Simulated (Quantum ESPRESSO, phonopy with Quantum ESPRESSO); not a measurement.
# KBr (Pm-3m): linear response and finite displacements, part 3 of 4

Aim: phonons of KBr (Pm-3m) by perturbation theory and by displaced supercells.

Quantum ESPRESSO 7.5; DFT LDA, scalar-relativistic, plane waves, JTH PAW pseudopotentials.

So far, highest frequency (cm⁻¹): step 7 (interpolated phonon bands) 163. The relaxed cell has a = 3.833 Å (conventional setting).

**8. Density of states**

Sums over the zone need many more wavevectors than were solved, so the interpolation is sampled on a dense mesh.

File matdyn.in:

```
&input
   asr = 'crystal'
   flfrc = 'x.fc'
   dos = .true.
   fldos = 'x.dos'
   nk1 = 12
   nk2 = 12
   nk3 = 12
   deltaE = 1.0
/
```

The run is started by

```bash
matdyn.x -in matdyn.in > matdyn.out
```

Numbers of over 12 decimals in the logs are rounded to 6 here.

What it wrote:

```text
[banner, memory and clock lines left out]
Program MATDYN v.7.5

 mass for atomic type   1 not given; uses mass from file x.fc
 mass for atomic type   2 not given; uses mass from file x.fc
 Norm of the difference between old and new effective charges:    4.254e-17

 Norm of the difference between old and new force-constants:   1.30176e-05
```

The job ended after 1.1 s (1 thread of AMD EPYC 9R45, shared host).

Numbers from this step:

| Quantity | Value |
| --- | --- |
| share of modes beyond 3i cm⁻¹ on the dense interpolated mesh | 0 |
| zero-point energy per atom | 17.36 meV |
| heat capacity at 300 K | 24.49 J/(mol atoms K) |
| vibrational entropy at 300 K | 46.67 J/(mol atoms K) |

The phonon density of states has structure finer than the step of the table below, so its rows give means over 10 cm⁻¹, whole bins alone (the curve runs from 0 to 163 cm⁻¹). Peaks (cm⁻¹: height): total 54.0: 0.0616, 90.0: 0.167, 95.0: 0.104, 119.0: 0.0757; Br 54.0: 0.0546, 90.0: 0.105, 95.0: 0.0635, 110.0: 0.0260; K 89.0: 0.0640, 108.0: 0.0371, 119.0: 0.0579, 123.0: 0.0506.

Tetrahedra. Table of phonon density of states by wavenumber; means over each step; values in 1/cm⁻¹/cell:

```
wavenumber (cm⁻¹)    total       Br        K
               10   5.8e-4   3.9e-4   1.9e-4
               20  0.00275  0.00188   8.7e-4
               30  0.00759  0.00532  0.00226
               40   0.0156   0.0114  0.00417
               50   0.0408   0.0343  0.00651
               60   0.0470   0.0411  0.00590
               70   0.0396   0.0337  0.00587
               80   0.0690   0.0390   0.0300
               90    0.118   0.0667   0.0513
              100   0.0535   0.0208   0.0327
              110   0.0512   0.0190   0.0322
              120   0.0573   0.0129   0.0444
              130   0.0463  0.00631   0.0400
              140   0.0234  0.00217   0.0212
              150   0.0191  0.00251   0.0166
```

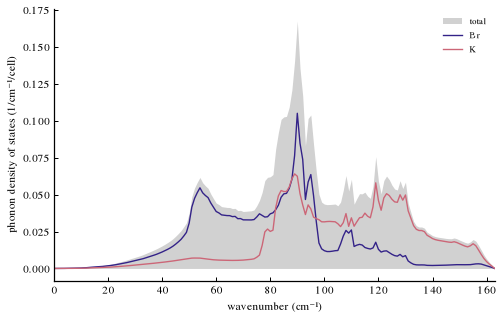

Phonon density of states, plotted against wavenumber.

Harmonic thermodynamic functions per atom, summed over the density of states scaled to three modes an atom; melting is ignored. Thermodynamic functions:

```
T (K)  F_vib (meV/atom)  S (J/mol-atom/K)  C_V (J/mol-atom/K)
    0             17.36                 0                   0
   50             15.97             8.336               14.28
  100              8.22             20.97               21.31
  200            -22.54             36.84               23.95
  300            -66.13             46.67               24.49
  400            -118.3             53.75               24.69
  500              -177             59.27               24.78
  600            -240.8             63.79               24.83
  700              -309             67.62               24.86
  800            -380.8             70.94               24.88
  900            -455.9             73.87               24.89
 1000            -533.9              76.5                24.9
```

At 300 K the heat capacity has reached 98 % of the Dulong-Petit value.

**9. Modes with the sum rule**

A rigid shift of the crystal must cost nothing, but grids and finite bases break this; the acoustic sum rule is imposed before the matrix is diagonalised again. With Born charges the intensities follow, and the static dielectric tensor.

File dynmat.in:

```
&input
   fildyn = 'x.dyn1'
   asr = 'simple'
   fileig = 'dynmat.eig'
   lperm = .true.
/
```

The run is started by

```bash
dynmat.x -in dynmat.in > dynmat.out
```

What it wrote:

```text
[banner, memory and clock lines left out]
Program DYNMAT v.7.5

     Reading Dynamical Matrix from file x.dyn1
     ...Force constants read
     ...epsilon and Z* read
     A direction for q was not specified:TO-LO splitting will be absent

     Polarizability (A^3 units)
     multiply by 0.582855 for Clausius-Mossotti correction
         9.619478    0.000000    0.000000
         0.000000    9.619478    0.000000
         0.000000    0.000000    9.619478

     IR activities are in (D/A)^2/amu units

# mode   [cm-1]    [THz]      IR
    1     -0.00   -0.0000    0.0000
    2     -0.00   -0.0000    0.0000
    3     -0.00   -0.0000    0.0000
    4    106.26    3.1856    1.2647
    5    106.26    3.1856    1.2647
    6    106.26    3.1856    1.2647

Electronic dielectric permittivity tensor (relative, adimensional)
         3.147081    0.000000    0.000000
         0.000000    3.147081    0.000000
         0.000000    0.000000    3.147081

 ... with zone-center polar mode contributions
         7.390165    0.000000    0.000000
         0.000000    7.390165    0.000000
         0.000000    0.000000    7.390165
```

Wall time 0.58 s (1 thread).

Read from the output:

```yaml
mean_static_dielectric_constant: 7.390
```

Unit eigenvectors of the mass-weighted matrix after the sum rule; no LO-TO term. The modes at Γ (shares of kinetic energy by element, %):

```
mode  frequency (cm⁻¹)  symmetry  K %  Br %
   1               0.0  acoustic   33    67
   2               0.0  acoustic   33    67
   3               0.0  acoustic   33    67
   4             106.3       T1u   67    33
   5             106.3       T1u   67    33
   6             106.3       T1u   67    33
```

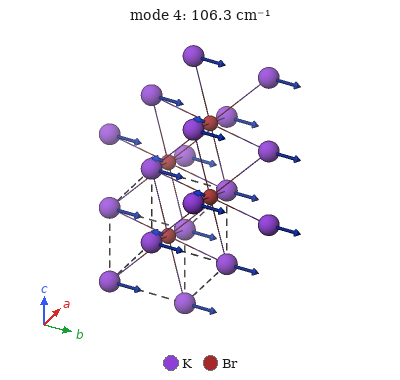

Displacement patterns of mode 4 at Γ; arrows are exaggerated. 2×1×2 cells are drawn. Some periodic images of atoms are drawn too.

Degenerate modes summed, no LO-TO term. Lines of the infrared spectrum (strongest = 100):

```
position (cm⁻¹)  lines merged  label  IR intensity, relative
            106             3    T1u                     100
```

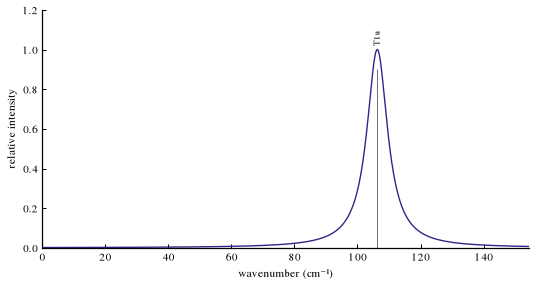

The infrared spectrum, broadened with Lorentzians of width 8 cm⁻¹; bars mark the lines.

Static dielectric tensor (ions relaxed, fixed cell):

```
7.39 0.00 0.00
0.00 7.39 0.00
0.00 0.00 7.39
```

The rule moves no optical mode by more than 0.1 cm⁻¹.

**10. Sum rules set otherwise: a sum rule for molecules or wires on a crystal**

This rule also removes rotations, which suits wires and not a crystal; it is tried to see the harm.

File dynmat.in:

```
&input
   fildyn = 'x.dyn1'
   asr = 'one-dim'
   fileig = 'dynmat.eig'
   lperm = .true.
/
```

The run is started by

```bash
dynmat.x -in dynmat.in > dynmat.out
```

What it wrote:

```text
[banner, memory and clock lines left out]
Program DYNMAT v.7.5

     Reading Dynamical Matrix from file x.dyn1
     ...Force constants read
     ...epsilon and Z* read
asr rotation axis in 1D system=    3
     Acoustic Sum Rule: || Z*(ASR) - Z*(orig)|| =    1.696526E+00
     Acoustic Sum Rule: ||dyn(ASR) - dyn(orig)||=    4.488018E-02
     A direction for q was not specified:TO-LO splitting will be absent

     Polarizability (A^3 units)
     multiply by 0.582855 for Clausius-Mossotti correction
         9.619478    0.000000    0.000000
         0.000000    9.619478    0.000000
         0.000000    0.000000    9.619478

     IR activities are in (D/A)^2/amu units

# mode   [cm-1]    [THz]      IR
    1     -0.00   -0.0000    0.0000
    2     -0.00   -0.0000    0.0000
    3     -0.00   -0.0000    0.0000
    4      0.00    0.0000    0.0000
    5    106.27    3.1859    1.2647
    6    106.27    3.1859    1.2647

Electronic dielectric permittivity tensor (relative, adimensional)
         3.147081    0.000000    0.000000
         0.000000    3.147081    0.000000
         0.000000    0.000000    3.147081

 ... with zone-center polar mode contributions
         5.268153    2.121072   -0.000000
         2.121072    5.268153   -0.000000
        -0.000000   -0.000000    7.389225
```

The job ended after 0.58 s (1 thread).

The run ended normally, but on settings that are not sound.

The fault: a sum rule for molecules or wires on a crystal; 1 optical mode is projected out to zero frequency, as if it were a rotation, and the static dielectric tensor is spoilt.

For a crystal the rule has to be 'simple' or 'crystal'.

Zone-centre frequencies as printed; negative means imaginary. Modes:

```
mode  frequency (cm⁻¹)
   1                 0
   2                 0
   3                 0
   4                 0
   5             106.3
   6             106.3
```

**11. The LO-TO splitting (1 0 0)**

A longitudinal polar mode sets up a macroscopic field that stiffens it; the term hangs on the direction from which q goes to zero.

File dynmat.in:

```
&input
   fildyn = 'x.dyn1'
   asr = 'simple'
   fileig = 'dynmat.eig'
   q(1) = 1.0
   q(2) = 0.0
   q(3) = 0.0
/
```

The run is started by

```bash
dynmat.x -in dynmat.in > dynmat.out
```

What it wrote:

```text
[banner, memory and clock lines left out]
Program DYNMAT v.7.5

     Reading Dynamical Matrix from file x.dyn1
     ...Force constants read
     ...epsilon and Z* read

     Polarizability (A^3 units)
     multiply by 0.582855 for Clausius-Mossotti correction
         9.619478    0.000000    0.000000
         0.000000    9.619478    0.000000
         0.000000    0.000000    9.619478

     IR activities are in (D/A)^2/amu units

# mode   [cm-1]    [THz]      IR
    1     -0.00   -0.0000    0.0000
    2     -0.00   -0.0000    0.0000
    3     -0.00   -0.0000    0.0000
    4    106.26    3.1856    1.2647
    5    106.26    3.1856    1.2647
    6    162.83    4.8816    1.2647
```

Run time: 0.57 s. Hardware: 1 thread.

This step gave:

```yaml
highest_mode_moved_by_the_lo_to_term: 162.8 cm⁻¹
```

Zone-centre frequencies as printed; negative means imaginary. Modes:

```
mode  frequency (cm⁻¹)
   1                 0
   2                 0
   3                 0
   4             106.3
   5             106.3
   6             162.8
```

The field moves one mode, from 106 to 163 cm⁻¹; the others stay.

**12. The dispersion under another sum rule (asr all)**

The sum rule corrects the force constants themselves, so it can shift branches at any wavevector, low ones most.

File matdyn.in:

```
&input
   asr = 'all'
   flfrc = 'x.fc'
   flfrq = 'x.freq'
   flvec = 'x.modes'
   q_in_band_form = .true.
   q_in_cryst_coord = .true.
/
8
  0.0000000   0.0000000   0.0000000   8  ! GAMMA
  0.0000000   0.5000000   0.0000000   8  ! X
  0.5000000   0.5000000   0.0000000   8  ! M
  0.0000000   0.0000000   0.0000000   8  ! GAMMA
  0.5000000   0.5000000   0.5000000   8  ! R
  0.0000000   0.5000000   0.0000000   1  ! X
  0.5000000   0.5000000   0.5000000   8  ! R
  0.5000000   0.5000000   0.0000000   1  ! M
```

The run is started by

```bash
matdyn.x -in matdyn.in > matdyn.out
```

What it wrote:

```text
[banner, memory and clock lines left out]
Program MATDYN v.7.5

 mass for atomic type   1 not given; uses mass from file x.fc
 mass for atomic type   2 not given; uses mass from file x.fc

     WARNING: To use asr = 'all' for infrared-active solids, i.e., solids with nonzero
     Born effective charge, one must set read_lr = .true. in the matdyn.x input. Also,
     the flfrc file must have been constructed with write_lr = .true. in the q2r.x input.
     If the system is infrared inactive and you have nonzero Born effective charge due to
     numerical noise, you can ignore this warning.

 Norm of the difference between old and new effective charges:    4.254e-17

 Huang before:    1   1   1   2,   residual stress:   0.000000
 Huang before:    1   1   1   3,   residual stress:   0.000000
 Huang before:    1   1   2   2,   residual stress:   1e-16
 Huang before:    1   1   2   3,   residual stress:   0.000000
 Huang before:    1   1   3   3,   residual stress:   1e-16
 Huang before:    1   2   1   3,   residual stress:   0.000000
 Huang before:    1   2   2   2,   residual stress:   0.000000
 Huang before:    1   2   2   3,   residual stress:   0.000000
 Huang before:    1   2   3   3,   residual stress:   0.000000
 Huang before:    1   3   2   2,   residual stress:  -0.000000
 Huang before:    1   3   2   3,   residual stress:   0.000000
 Huang before:    1   3   3   3,   residual stress:  -0.000000
 Huang before:    2   2   2   3,   residual stress:  -0.000000
 Huang before:    2   2   3   3,   residual stress:   1e-16
 Huang before:    2   3   3   3,   residual stress:  -0.000000

 Norm of the difference between old and new force-constants:   1.30176e-05

   You are using asr="all", please consider citing C. Lin, S. Ponc\'e and N. Marzari, npj Comput Mater 8, 236 (2022).
```

It took 0.61 s on 1 thread.

At the labelled points the branches move by no more than 0.1 cm⁻¹. The log warns that this rule wants the long-range part of the force constants stored apart (write_lr, read_lr) in a polar crystal, which was not done.

**13. A changed mass**

Force constants don't depend on the masses, so an isotope effect costs no new response.

File matdyn.in:

```
&input
   asr = 'crystal'
   flfrc = 'x.fc'
   flfrq = 'x.freq'
   flvec = 'x.modes'
   q_in_band_form = .true.
   q_in_cryst_coord = .true.
   amass(1) = 78.197
   amass(2) = 79.904
/
8
  0.0000000   0.0000000   0.0000000   8  ! GAMMA
  0.0000000   0.5000000   0.0000000   8  ! X
  0.5000000   0.5000000   0.0000000   8  ! M
  0.0000000   0.0000000   0.0000000   8  ! GAMMA
  0.5000000   0.5000000   0.5000000   8  ! R
  0.0000000   0.5000000   0.0000000   1  ! X
  0.5000000   0.5000000   0.5000000   8  ! R
  0.5000000   0.5000000   0.0000000   1  ! M
```

The run is started by

```bash
matdyn.x -in matdyn.in > matdyn.out
```

What it wrote:

```text
[banner, memory and clock lines left out]
Program MATDYN v.7.5

 Norm of the difference between old and new effective charges:    4.254e-17

 Norm of the difference between old and new force-constants:   1.30176e-05
```

Run time: 0.61 s. Hardware: 1 thread.

Matdyn.x, sum rule crystal. Phonon branches along the path, in cm⁻¹:

```
    point  branch 1  branch 2  branch 3  branch 4  branch 5  branch 6
        Γ         0         0         0        87        87       133
        X        58        58        58        58       111       111
        M        49        54        72        72       109       109
        Γ         0         0         0        87        87       133
        R        83        83        83        96        96        96
        X        58        58        58        58       111       111
jump to R        83        83        83        96        96        96
        M        49        54        72        72       109       109
```

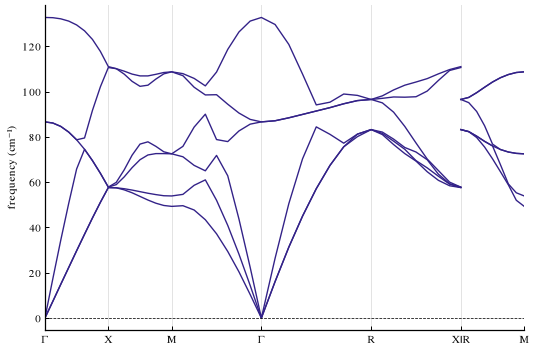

Phonon branches along the path.

The top of the path falls from 163 to 133 cm⁻¹, a ratio of 0.82; a mode of that atom alone would give 0.71.

**14. Displaced cells**

Forces on all atoms of a supercell with one atom moved give a row of the force constants; symmetry keeps the number of cells small.

phonopy's generate_displacements, with the cell and distance of the script printed below, gave the displaced supercells; each was written as a pw.x input.

File disp-001.in:

```
&control
   calculation = 'scf'
   prefix = 'x'
   outdir = './tmp'
   pseudo_dir = './pseudo'
   tprnfor = .true.
/
&system
   ibrav = 0
   nat = 16
   ntyp = 2
   ecutwfc = 40.0
   ecutrho = 200.0
   occupations = 'fixed'
   nbnd = 66
/
&electrons
   conv_thr = 1.0d-10
   mixing_beta = 0.7
   electron_maxstep = 100
/
ATOMIC_SPECIES
 K      39.0983  K.upf
 Br     79.9040  Br.upf
CELL_PARAMETERS angstrom
     7.665391294    0.000000000    0.000000000
     0.000000000    7.665391294    0.000000000
     0.000000000    0.000000000    7.665391294
ATOMIC_POSITIONS crystal
 K      0.003913695   0.000000000   0.000000000
 K      0.500000000   0.000000000   0.000000000
 K      0.000000000   0.500000000   0.000000000
 K      0.500000000   0.500000000   0.000000000
 K      0.000000000   0.000000000   0.500000000
 K      0.500000000   0.000000000   0.500000000
 K      0.000000000   0.500000000   0.500000000
 K      0.500000000   0.500000000   0.500000000
 Br     0.250000000   0.250000000   0.250000000
 Br     0.750000000   0.250000000   0.250000000
 Br     0.250000000   0.750000000   0.250000000
 Br     0.750000000   0.750000000   0.250000000
 Br     0.250000000   0.250000000   0.750000000
 Br     0.750000000   0.250000000   0.750000000
 Br     0.250000000   0.750000000   0.750000000
 Br     0.750000000   0.750000000   0.750000000
K_POINTS automatic
 3 3 3 0 0 0
```

The run is started by

```bash
OMP_NUM_THREADS=1 pw.x -in disp-001.in > disp-001.out
```

What it wrote:

```text
[banners, grids, parts of the stress and lines that vanish by symmetry left out]
[banner, memory and clock lines left out]
Program PWSCF v.7.5

[...]
kinetic-energy cutoff     =      40.0000  Ry
     charge density cutoff     =     200.0000  Ry
     scf convergence threshold =      1.0E-10
[...]
Exchange-correlation= SLA PW NOGX NOGC
                           (   1   4   0   0   0   0   0)
[...]
8 Sym. Ops. (no inversion) found
[...]
number of k points=     6
[...]
c_bands:  1 eigenvalues not converged
     c_bands:  1 eigenvalues not converged
[...]
c_bands:  1 eigenvalues not converged
[...]
End of self-consistent calculation
[...]
highest occupied, lowest unoccupied level (ev):     3.4315    7.4414
!    total energy              =   -2462.53688241 Ry
[...]
convergence has been achieved in  14 iterations
[...]
atom    1 type  1   force =    -0.00197298    0.00000000    0.00000000
     atom    2 type  1   force =     0.00085341    0.00000000    0.00000000
     atom    3 type  1   force =    -0.00026360    0.00000000    0.00000000
     atom    4 type  1   force =     0.00018944    0.00000000    0.00000000
     atom    5 type  1   force =    -0.00026360    0.00000000    0.00000000
     atom    6 type  1   force =     0.00018944    0.00000000    0.00000000
     atom    7 type  1   force =    -0.00020390    0.00000000    0.00000000
     atom    8 type  1   force =     0.00019936    0.00000000    0.00000000
     atom    9 type  2   force =     0.00016597    0.00013532    0.00013532
     atom   10 type  2   force =     0.00015214   -0.00011990   -0.00011990
     atom   11 type  2   force =     0.00016597   -0.00013532    0.00013532
     atom   12 type  2   force =     0.00015214    0.00011990   -0.00011990
     atom   13 type  2   force =     0.00016597    0.00013532   -0.00013532
     atom   14 type  2   force =     0.00015214   -0.00011990    0.00011990
     atom   15 type  2   force =     0.00016597   -0.00013532   -0.00013532
     atom   16 type  2   force =     0.00015214    0.00011990    0.00011990
     Total force =     0.002319     Total SCF correction =     0.000001

     XML data file, charge density, pseudopotentials, collected wavefunctions
```

The job ended after 70 s (1 thread).

**15. Displaced cells**

disp-002.in, as its differences from disp-001.in of step 14:

```diff
@@ -29,3 +29,3 @@
 ATOMIC_POSITIONS crystal
- K      0.003913695   0.000000000   0.000000000
+ K      0.000000000   0.000000000   0.000000000
  K      0.500000000   0.000000000   0.000000000
@@ -37,3 +37,3 @@
  K      0.500000000   0.500000000   0.500000000
- Br     0.250000000   0.250000000   0.250000000
+ Br     0.253913695   0.250000000   0.250000000
  Br     0.750000000   0.250000000   0.250000000
```

The run is started by

```bash
OMP_NUM_THREADS=1 pw.x -in disp-002.in > disp-002.out
```

What it wrote:

```text
[banners, grids, parts of the stress and lines that vanish by symmetry left out]
[banner, memory and clock lines left out]
Program PWSCF v.7.5

[...]
kinetic-energy cutoff     =      40.0000  Ry
     charge density cutoff     =     200.0000  Ry
     scf convergence threshold =      1.0E-10
[...]
Exchange-correlation= SLA PW NOGX NOGC
                           (   1   4   0   0   0   0   0)
[...]
8 Sym. Ops. (no inversion) found ( 6 have fractional translation)
[...]
number of k points=     6
[...]
c_bands:  1 eigenvalues not converged
     c_bands:  1 eigenvalues not converged
[...]
c_bands:  1 eigenvalues not converged
     c_bands:  1 eigenvalues not converged
[...]
End of self-consistent calculation
[...]
highest occupied, lowest unoccupied level (ev):     3.4312    7.4413
[...]
atom    3 type  1   force =     0.00015106   -0.00011909    0.00011909
     atom    4 type  1   force =     0.00016704    0.00013635   -0.00013635
     atom    5 type  1   force =     0.00015106    0.00011909   -0.00011909
     atom    6 type  1   force =     0.00016704   -0.00013635    0.00013635
     atom    7 type  1   force =     0.00015106   -0.00011909   -0.00011909
     atom    8 type  1   force =     0.00016704    0.00013635    0.00013635
     atom    9 type  2   force =    -0.00231232    0.00000000    0.00000000
     atom   10 type  2   force =     0.00121386    0.00000000    0.00000000
     atom   11 type  2   force =    -0.00018109    0.00000000    0.00000000
     atom   12 type  2   force =     0.00007090    0.00000000    0.00000000
     atom   13 type  2   force =    -0.00018109    0.00000000    0.00000000
     atom   14 type  2   force =     0.00007090    0.00000000    0.00000000
     atom   15 type  2   force =    -0.00005483    0.00000000    0.00000000
     atom   16 type  2   force =     0.00010123    0.00000000    0.00000000
     Total force =     0.002716     Total SCF correction =     0.000002

     XML data file, charge density, pseudopotentials, collected wavefunctions


[key lines of the parts left out:]
!    total energy              =   -2462.53687279 Ry
convergence has been achieved in  14 iterations
```

It took 71 s on 1 thread.

[end of part 3 of 4]

[Host names and launcher messages were left out of these logs when they were recorded.]

[Logs are printed without paths, hosts, clocks, repeated set-up lines and the standing remarks that a program may print on its own settings, such as how far it seeks lower states.]

[Hosts, paths, dates, database ids (printed as entryN), source tags and the programs' standing remarks are cut or masked in the printed files.]
